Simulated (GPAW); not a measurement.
## Cost against accuracy in the optics of Mn2ZnAs2

Settings are changed, step by step, from a base run on Mn2ZnAs2.

Calculated with GPAW 26.7.0; DFT, RPBE, plane-wave PAW (GPAW data sets), scalar-relativistic, RPA, optical limit.

## (1) Set-up

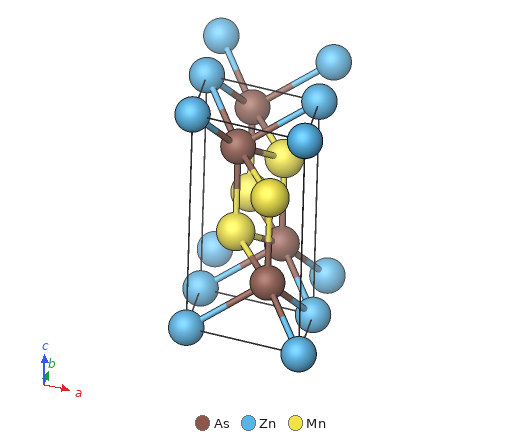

Start, viewed slightly off an axis; arsenic brown, zinc blue, manganese yellow. 1×2×1 cells are drawn. Bonds to atoms that aren't drawn are left out. Some periodic images of atoms are drawn too.

Coordinates:

```cif
data_structure
_symmetry_space_group_name_H-M 'P-3m1'
_symmetry_Int_Tables_number 164
_cell_length_a 4.0990
_cell_length_b 4.0990
_cell_length_c 6.5720
_cell_angle_alpha 90.000
_cell_angle_beta 90.000
_cell_angle_gamma 120.000
_cell_volume 95.63
loop_
_atom_site_label
_atom_site_type_symbol
_atom_site_symmetry_multiplicity
_atom_site_Wyckoff_symbol
_atom_site_fract_x
_atom_site_fract_y
_atom_site_fract_z
_atom_site_occupancy
As1 As 2 d 0.66667 0.33333 0.23207 1
Zn1 Zn 1 a 0.00000 0.00000 0.00000 1
Mn1 Mn 2 d 0.66667 0.33333 0.63056 1
```

## (2) Ground state

First the ground state: is it a metal or has it a gap?

This step: DFT, RPBE, plane-wave PAW (GPAW data sets), scalar-relativistic, ground state (GPAW 26.7.0).

File gs.py:

```python
from ase import Atoms
from ase.dft.bandgap import bandgap
from gpaw import GPAW, PW, FermiDirac

atoms = Atoms(['As', 'As', 'Zn', 'Mn', 'Mn'],
              cell=[[4.09900000, 0.00000000, 0.00000000],
                    [-2.04950000, 3.54983813, 0.00000000],
                    [0.00000000, 0.00000000, 6.57200000]],
              scaled_positions=[[0.66666667, 0.33333333, 0.23207000],
                                [0.33333333, 0.66666667, 0.76793000],
                                [0.00000000, 0.00000000, 0.00000000],
                                [0.66666667, 0.33333333, 0.63056000],
                                [0.33333333, 0.66666667, 0.36944000]],
              pbc=[True, True, True])
atoms.set_initial_magnetic_moments([0.0, 0.0, 0.0, 4.0, 4.0])
atoms.calc = GPAW(mode=PW(500), xc='RPBE', kpts={'size': (6, 6, 4), 'gamma': True},
                  occupations=FermiDirac(0.05), maxiter=150, txt='gs.txt')
print('energy (eV)', atoms.get_potential_energy())
print('Fermi level (eV)', atoms.calc.get_fermi_level())
print('valence electrons', atoms.calc.get_number_of_electrons())
print('gap (eV)', bandgap(atoms.calc, output=None)[0])
print('direct gap (eV)', bandgap(atoms.calc, direct=True, output=None)[0])
print('moments', atoms.get_magnetic_moments().round(3).tolist())
atoms.calc.write('gs.gpw')
```

Command:

```bash
$ OMP_NUM_THREADS=1 python gs.py
```

Numbers of over 12 decimals in the logs are rounded to 6 here.

What it wrote:

```text
__  _  _
 | _ |_)|_||  |
 |__||  | ||/\| - 26.7.0

Versions:
  Python: 3.12.14
  ASE:    3.29.0
  Numpy:  2.5.5
  Scipy:  1.18.1
  Libxc:  7.0.0

Input parameters:
  mode=PW(ecut=500.0),
  kpts=MonkhorstPack(size=(6, 6, 4), gamma=True),
  maxiter=150,
  occupations=Occupations(name='fermi-dirac', width=0.05, fixmagmom=False),
  xc=XC(name='RPBE')

Diagonalizing LCAO Hamiltonian
Converting LCAO to pw mode

         As

[...]
|         30 |         7.423 |     0.000 |         9.277 |     0.000 |
|        ... |               |           |               |           |
|         39 |        14.836 |     0.000 |        15.822 |     0.000 |

No gap
No difference between direct/indirect transitions

--- standard output ---
energy (eV) -27.434292
Fermi level (eV) 6.342254
valence electrons 52.0
gap (eV) 0.0
direct gap (eV) 0.0
moments [-0.06, -0.06, 0.051, 3.537, 3.537]
[key lines of the parts left out:]
Converged in 14 steps
Free energy:     -27.457851
dipole moment: (-3.864085, -6.692791, -12.390712)  # |e|*Ang
```

Wall time 2.3 min (1 thread of Arm Neoverse V2, shared host); peak memory 0.27 GiB.

Numbers from this step:

```
energy       : -27.43 eV
Fermi energy : 6.342 eV
electrons    : 52
site moments : -0.06, -0.06, 0.051, 3.537, 3.537 μB
```

There are states at the Fermi level within the smearing, so the occupations stay smeared and the carriers get a Drude term.

## (3) Bands for the response

The response needs many more empty bands than the density does.

This step: DFT, RPBE, plane-wave PAW (GPAW data sets), scalar-relativistic, bands at fixed density (GPAW 26.7.0).

File nscf.py:

```python
from ase.dft.bandgap import bandgap
from gpaw import GPAW, FermiDirac

calc = GPAW('gs.gpw').fixed_density(kpts={'size': (12, 12, 6), 'gamma': True}, nbands=61, convergence={'bands': 55},
                                    occupations=FermiDirac(0.05), txt='nscf.txt')
print('gap (eV)', bandgap(calc, output=None)[0])
print('direct gap (eV)', bandgap(calc, direct=True, output=None)[0])
calc.write('full.gpw', mode='all')
```

Command:

```bash
$ OMP_NUM_THREADS=1 python nscf.py
```

What it wrote:

```text
Diagonalizing LCAO Hamiltonian
Converting LCAO to pw mode
convergence criteria:
- Maximum integral of absolute [eigenst]ate change: 4e-08 eV^2 / valence electron
maximum number of iterations: 150

SCF iterations
|iter     |      energy | eigst |  dens |  magmom |
|iter:   1||             | +2.47 |       |  +7.5956|
|iter:   2||             | +2.04 |       |  +7.5956|
|iter:   3||             | +1.41 |       |  +7.5956|
[...]
|iter:  15||             | -6.95 |       |  +7.5956|
|iter:  16||             | -7.34 |       |  +7.5956|
|iter:  17||             | -7.64c|       |  +7.5956|
SCF steps: 17
  __  _  _
 | _ |_)|_||  |
 |__||  | ||/\| - 26.7.0

Versions:
  Python: 3.12.14
  ASE:    3.29.0
  Numpy:  2.5.5
  Scipy:  1.18.1
  Libxc:  7.0.0

Input parameters:
  mode=PW(ecut=500.0),
  convergence={'bands': 55},
  gpts=array([24, 24, 35]),
  kpts=MonkhorstPack(size=(12, 12, 6), gamma=True),
  maxiter=150,
  nbands=61,
  occupations=Occupations(name='fermi-dirac', width=0.05, fixmagmom=False),
  parallel={},
  xc=XC(name='RPBE')

--- standard output ---
gap (eV) 0.0
direct gap (eV) 0.0
```

Run time: 14 min. Hardware: 1 thread; peak memory 0.76 GiB.

## (4) Dielectric function, RPA

Transitions between filled and empty bands, summed over the zone, give the optical response, so mesh, band count and broadening shape it.

The induced potential is part of this response.

This step: DFT, RPBE, plane-wave PAW (GPAW data sets), scalar-relativistic, RPA, optical limit (GPAW 26.7.0).

File df.py:

```python
from gpaw.response.df import DielectricFunction

df = DielectricFunction('full.gpw', frequencies={'type': 'nonlinear', 'domega0': 0.03, 'omega2': 8},
                        ecut=50,
                        eta=0.1,
                        nbands=55,
                        rate=0.05,
                        txt='df.txt')
for direction in ['x', 'z']:
    df.get_dielectric_function(xc='RPA', direction=direction, filename=f'df_{direction}.csv')
```

Command:

```bash
$ OMP_NUM_THREADS=1 python df.py
```

What it wrote:

```text
Using integrator: PointIntegrator
NonLinearFrequencyDescriptor(from 0.000 to 104.051 eV, 544 points)
Nonperiodic BCs:  [False False False]
Using integrator: PointIntegrator
NonLinearFrequencyDescriptor(from 0.000 to 104.051 eV, 544 points)
Nonperiodic BCs:  [False False False]
Using integrator: PointIntegrator

Calculating chi0 body with:
    Ground state adapter containing:
    Number of spins: 2
    Number of kpoints: 864
    Number of irreducible kpoints: 100
    Number of completely occupied states: 21
    Number of partially occupied states: 32

[...]
Integral kind: spectral function wings

Calculating drude chi0 with:
    Number of frequency points:544
    Plasma frequency decay rate: 0.05 eV

    Ground state adapter containing:
    Number of spins: 2
    Number of kpoints: 864
    Number of irreducible kpoints: 100
    Number of completely occupied states: 21
    Number of partially occupied states: 32

Symmetries of q_c:
    Direct symmetries (Uq -> q): 12
    Indirect symmetries (TUq -> q): 0
In total 12 allowed symmetries.

100 groups of equivalent kpoints. 88.425926% reduction.

Integral kind: intraband
Plasma frequency:
[[3.58+0.j 0.  -0.j 0.  +0.j]
 [0.  -0.j 3.58+0.j 0.  +0.j]
 [0.  +0.j 0.  +0.j 3.  -0.j]]
```

Elapsed: 3.2 min, on 1 thread; peak memory 0.57 GiB.

Sum at mesh points, not converged in k. Im ε against photon energy; read off at these points:

```
photon energy (eV)  E ∥ x  E ∥ z
                 1   18.6   25.1
                 2   12.7   14.7
                 3   9.75   10.1
                 4   11.0   10.6
                 5   7.69   6.28
                 6   5.93   5.85
                 7   3.97   3.88
                 8   2.50   2.66
                 9   1.89   2.14
                10   1.61   1.48
                11   1.25   1.12
                12   1.03   1.02
                13  0.800  0.786
                14  0.645  0.642
                15  0.562  0.570
                16  0.480  0.494
                17  0.438  0.471
                18  0.397  0.364
                19  0.376  0.348
```

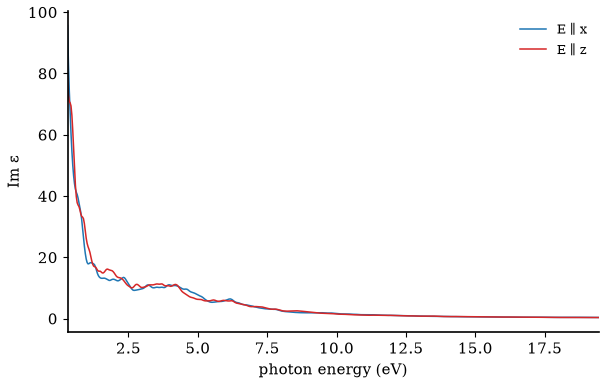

Im ε against photon energy.

The Im ε (E ∥ x) has a distinct peak at 3.98 eV. 

## (5) Another setting tried

In this try the input is made faulty on purpose, to show what that does.

df.py, as its differences from that of step 4:

```diff
@@ -5,6 +5,6 @@
                         eta=0.1,
-                        nbands=55,
+                        nbands=115,
                         rate=0.05,
                         txt='df.txt')
-for direction in ['x', 'z']:
+for direction in ['x']:
     df.get_dielectric_function(xc='RPA', direction=direction, filename=f'df_{direction}.csv')
```

Command:

```bash
$ OMP_NUM_THREADS=1 python df.py
```

What it wrote:

```text

--- standard output ---
[traceback left out]
AssertionError: (115, 61)
```

Run time: 1.1 s. Hardware: 1 thread; peak memory 0.18 GiB.

The run ended with an error.

The fault put into the input: more bands than the ground-state file holds.

The cure is to go back to the base run's input.

## (6) Tetrahedron sum

Tetrahedron integration interpolates energies linearly between mesh points.

df.py, as its differences from that of step 5:

```diff
@@ -5,3 +5,4 @@
                         eta=0.1,
-                        nbands=115,
+                        nbands=55,
+                        integrationmode='tetrahedron integration',
                         rate=0.05,
```

Command:

```bash
$ OMP_NUM_THREADS=1 python df.py
```

What it wrote:

```text
Using integrator: TetrahedronIntegrator
NonLinearFrequencyDescriptor(from 0.000 to 104.051 eV, 544 points)
Nonperiodic BCs:  [False False False]
Using integrator: TetrahedronIntegrator
NonLinearFrequencyDescriptor(from 0.000 to 104.051 eV, 544 points)
Nonperiodic BCs:  [False False False]
Using integrator: TetrahedronIntegrator

Calculating chi0 body with:
    Ground state adapter containing:
    Number of spins: 2
    Number of kpoints: 864
    Number of irreducible kpoints: 100
    Number of completely occupied states: 21
    Number of partially occupied states: 32

[...]
In total 12 allowed symmetries.

100 groups of equivalent kpoints. 88.425926% reduction.

Calculating drude chi0 with:
    Number of frequency points:544
    Plasma frequency decay rate: 0.05 eV

    Ground state adapter containing:
    Number of spins: 2
    Number of kpoints: 864
    Number of irreducible kpoints: 100
    Number of completely occupied states: 21
    Number of partially occupied states: 32

Symmetries of q_c:
    Direct symmetries (Uq -> q): 12
    Indirect symmetries (TUq -> q): 0
In total 12 allowed symmetries.

100 groups of equivalent kpoints. 88.425926% reduction.

Plasma frequency:
[[3.94+0.j 0.  +0.j 0.  +0.j]
 [0.  +0.j 3.94+0.j 0.  +0.j]
 [0.  +0.j 0.  -0.j 3.72+0.j]]
```

It took 2.8 min on 1 thread; peak memory 0.58 GiB.

The tetrahedron sum gives smoother curves; where it departs from the point sum, at least one of the two isn't converged on this mesh.

The runs together. Im ε against photon energy; read off at these points:

```
photon energy (eV)  base run  tetrahedron sum
                 2      12.7             13.0
                 4      11.0             9.98
                 6      5.93             5.00
                 8      2.50             2.68
                10      1.61             1.62
                12      1.03             1.03
                14     0.645            0.668
                16     0.480            0.476
                18     0.397            0.385
```

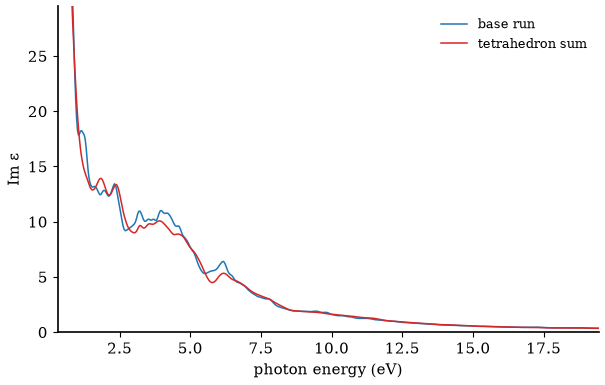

Im ε against photon energy.

## (7) Carrier damping, 0.4 eV

The carriers' scattering rate is a typed number in the Drude term.

df.py, as its differences from that of step 6:

```diff
@@ -6,4 +6,3 @@
                         nbands=55,
-                        integrationmode='tetrahedron integration',
-                        rate=0.05,
+                        rate=0.4,
                         txt='df.txt')
```

Command:

```bash
$ OMP_NUM_THREADS=1 python df.py
```

What it wrote:

```text
Using integrator: PointIntegrator
NonLinearFrequencyDescriptor(from 0.000 to 104.051 eV, 544 points)
Nonperiodic BCs:  [False False False]
Using integrator: PointIntegrator
NonLinearFrequencyDescriptor(from 0.000 to 104.051 eV, 544 points)
Nonperiodic BCs:  [False False False]
Using integrator: PointIntegrator

Calculating chi0 body with:
    Ground state adapter containing:
    Number of spins: 2
    Number of kpoints: 864
    Number of irreducible kpoints: 100
    Number of completely occupied states: 21
    Number of partially occupied states: 32

[...]
Integral kind: spectral function wings

Calculating drude chi0 with:
    Number of frequency points:544
    Plasma frequency decay rate: 0.4 eV

    Ground state adapter containing:
    Number of spins: 2
    Number of kpoints: 864
    Number of irreducible kpoints: 100
    Number of completely occupied states: 21
    Number of partially occupied states: 32

Symmetries of q_c:
    Direct symmetries (Uq -> q): 12
    Indirect symmetries (TUq -> q): 0
In total 12 allowed symmetries.

100 groups of equivalent kpoints. 88.425926% reduction.

Integral kind: intraband
Plasma frequency:
[[3.58+0.j 0.  -0.j 0.  +0.j]
 [0.  -0.j 3.58+0.j 0.  +0.j]
 [0.  +0.j 0.  +0.j 3.  -0.j]]
```

It took 2.8 min on 1 thread; peak memory 0.57 GiB.

The runs together. Im ε against photon energy; read off at these points:

```
photon energy (eV)  base run  carrier damping, 0.4 eV
                 1      18.6                        -
                 2      12.7                     13.8
                 3      9.75                     10.1
                 4      11.0                     11.1
                 5      7.69                     7.76
                 6      5.93                     5.98
                 7      3.97                     4.00
                 8      2.50                     2.52
                 9      1.89                     1.90
                10      1.61                     1.62
                11      1.25                     1.25
                12      1.03                     1.03
                13     0.800                    0.804
                14     0.645                    0.649
                15     0.562                    0.565
                16     0.480                    0.482
                17     0.438                    0.440
                18     0.397                    0.398
                19     0.376                    0.377
```

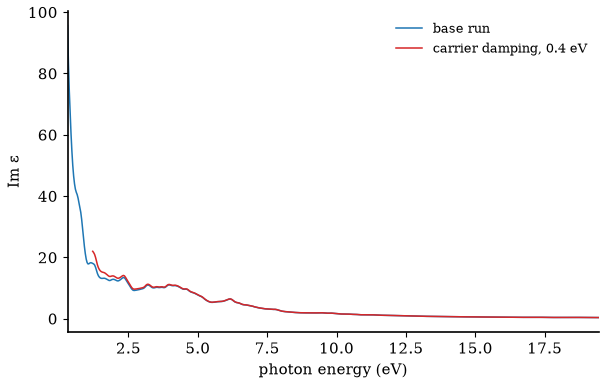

Im ε against photon energy.

The Im ε (base run) has a distinct peak at 3.98 eV. 

## (8) Coarser mesh, 6×6×6

A change of the response mesh tests the sum over the zone.

This step: DFT, RPBE, plane-wave PAW (GPAW data sets), scalar-relativistic, bands at fixed density (GPAW 26.7.0).

nscf.py, as its differences from that of step 3:

```diff
@@ -3,3 +3,3 @@
 
-calc = GPAW('gs.gpw').fixed_density(kpts={'size': (12, 12, 6), 'gamma': True}, nbands=61, convergence={'bands': 55},
+calc = GPAW('gs.gpw').fixed_density(kpts={'size': (6, 6, 6), 'gamma': True}, nbands=61, convergence={'bands': 55},
                                     occupations=FermiDirac(0.05), txt='nscf.txt')
```

Command:

```bash
$ OMP_NUM_THREADS=1 python nscf.py
```

What it wrote:

```text
Diagonalizing LCAO Hamiltonian
Converting LCAO to pw mode
convergence criteria:
- Maximum integral of absolute [eigenst]ate change: 4e-08 eV^2 / valence electron
maximum number of iterations: 150

SCF iterations
|iter     |      energy | eigst |  dens |  magmom |
|iter:   1||             | +2.48 |       |  +7.5956|
|iter:   2||             | +2.04 |       |  +7.5956|
|iter:   3||             | +1.43 |       |  +7.5956|
[...]
|iter:  15||             | -6.94 |       |  +7.5956|
|iter:  16||             | -7.31 |       |  +7.5956|
|iter:  17||             | -7.60c|       |  +7.5956|
SCF steps: 17
  __  _  _
 | _ |_)|_||  |
 |__||  | ||/\| - 26.7.0

Versions:
  Python: 3.12.14
  ASE:    3.29.0
  Numpy:  2.5.5
  Scipy:  1.18.1
  Libxc:  7.0.0

Input parameters:
  mode=PW(ecut=500.0),
  convergence={'bands': 55},
  gpts=array([24, 24, 35]),
  kpts=MonkhorstPack(size=(6, 6, 6), gamma=True),
  maxiter=150,
  nbands=61,
  occupations=Occupations(name='fermi-dirac', width=0.05, fixmagmom=False),
  parallel={},
  xc=XC(name='RPBE')

--- standard output ---
gap (eV) 0.0
direct gap (eV) 0.0
```

The job ended after 4.2 min (1 thread; peak memory 0.39 GiB).

## (9) Dielectric function on the coarser mesh, 6×6×6

The spectrum is a sum over the zone, so the mesh is the first thing to converge.

This step: DFT, RPBE, plane-wave PAW (GPAW data sets), scalar-relativistic, RPA, optical limit (GPAW 26.7.0).

df.py, as its differences from that of step 7:

```diff
@@ -6,3 +6,3 @@
                         nbands=55,
-                        rate=0.4,
+                        rate=0.05,
                         txt='df.txt')
```

Command:

```bash
$ OMP_NUM_THREADS=1 python df.py
```

What it wrote:

```text
Using integrator: PointIntegrator
NonLinearFrequencyDescriptor(from 0.000 to 104.051 eV, 544 points)
Nonperiodic BCs:  [False False False]
Using integrator: PointIntegrator
NonLinearFrequencyDescriptor(from 0.000 to 104.051 eV, 544 points)
Nonperiodic BCs:  [False False False]
Using integrator: PointIntegrator

Calculating chi0 body with:
    Ground state adapter containing:
    Number of spins: 2
    Number of kpoints: 216
    Number of irreducible kpoints: 34
    Number of completely occupied states: 21
    Number of partially occupied states: 32

[...]
Integral kind: spectral function wings

Calculating drude chi0 with:
    Number of frequency points:544
    Plasma frequency decay rate: 0.05 eV

    Ground state adapter containing:
    Number of spins: 2
    Number of kpoints: 216
    Number of irreducible kpoints: 34
    Number of completely occupied states: 21
    Number of partially occupied states: 32

Symmetries of q_c:
    Direct symmetries (Uq -> q): 12
    Indirect symmetries (TUq -> q): 0
In total 12 allowed symmetries.

34 groups of equivalent kpoints. 84.259259% reduction.

Integral kind: intraband
Plasma frequency:
[[3.88-0.j 0.  +0.j 0.  +0.j]
 [0.  +0.j 3.88-0.j 0.  +0.j]
 [0.  +0.j 0.  +0.j 3.16-0.j]]
```

Run time: 60 s. Hardware: 1 thread; peak memory 0.54 GiB.

The sum runs over mesh points 0.29 Å⁻¹ apart with no interpolation, so peaks are partly noise of the mesh, and the Drude plasma energy, a sum over the Fermi surface, isn't converged.

The runs together. Table of Im ε by photon energy; read off at these points:

```
photon energy (eV)  base run  dielectric function on the coarser mesh, 6×6×6
                 1      18.6                                            22.2
                 2      12.7                                            13.6
                 3      9.75                                            9.91
                 4      11.0                                            12.1
                 5      7.69                                            6.92
                 6      5.93                                            6.78
                 7      3.97                                            3.77
                 8      2.50                                            2.62
                 9      1.89                                            1.89
                10      1.61                                            1.70
                11      1.25                                            1.25
                12      1.03                                            1.02
                13     0.800                                           0.810
                14     0.645                                           0.679
                15     0.562                                           0.543
                16     0.480                                           0.482
                17     0.438                                           0.389
                18     0.397                                           0.381
                19     0.376                                           0.413
```

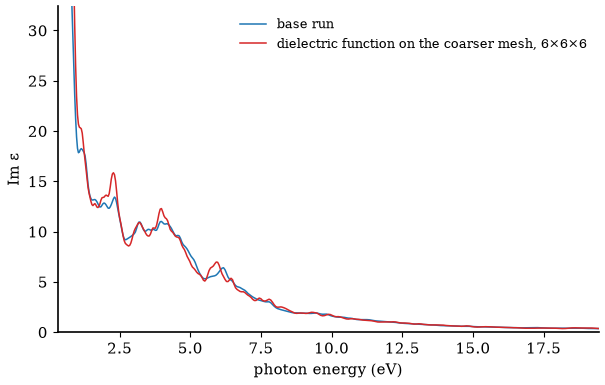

Im ε, plotted against photon energy.

## (10) Results

The carriers' damping of 0.05 eV is typed, not computed; it shapes the response at the lowest energies. The magnetic state comes from one start and need not be the lowest. The curves end at 19 eV, about where the summed bands run out. In this version of GPAW the matrix elements of the optical limit are incomplete, which can lower ε − 1 by up to a tenth where first-row anions or d states rule, and shift it by more in d metals. GPAW's carrier term has the form −ωp²/(ω + i·rate)², which damps like twice the rate and fails at low energy, so the curves leave the lowest energies out. In the base run the sum runs over mesh points 0.16 Å⁻¹ apart with no interpolation, so peaks are partly noise of the mesh, and the Drude plasma energy, a sum over the Fermi surface, isn't converged.

[Machine, clock and banner lines and Python warnings are left out of the logs.]

[Logs are printed without paths, hosts, clocks, repeated set-up lines and the standing remarks that a program may print on its own settings, such as how far it seeks lower states.]

[Hosts, paths, dates, database ids (printed as entryN), source tags and the programs' standing remarks are cut or masked in the printed files.]
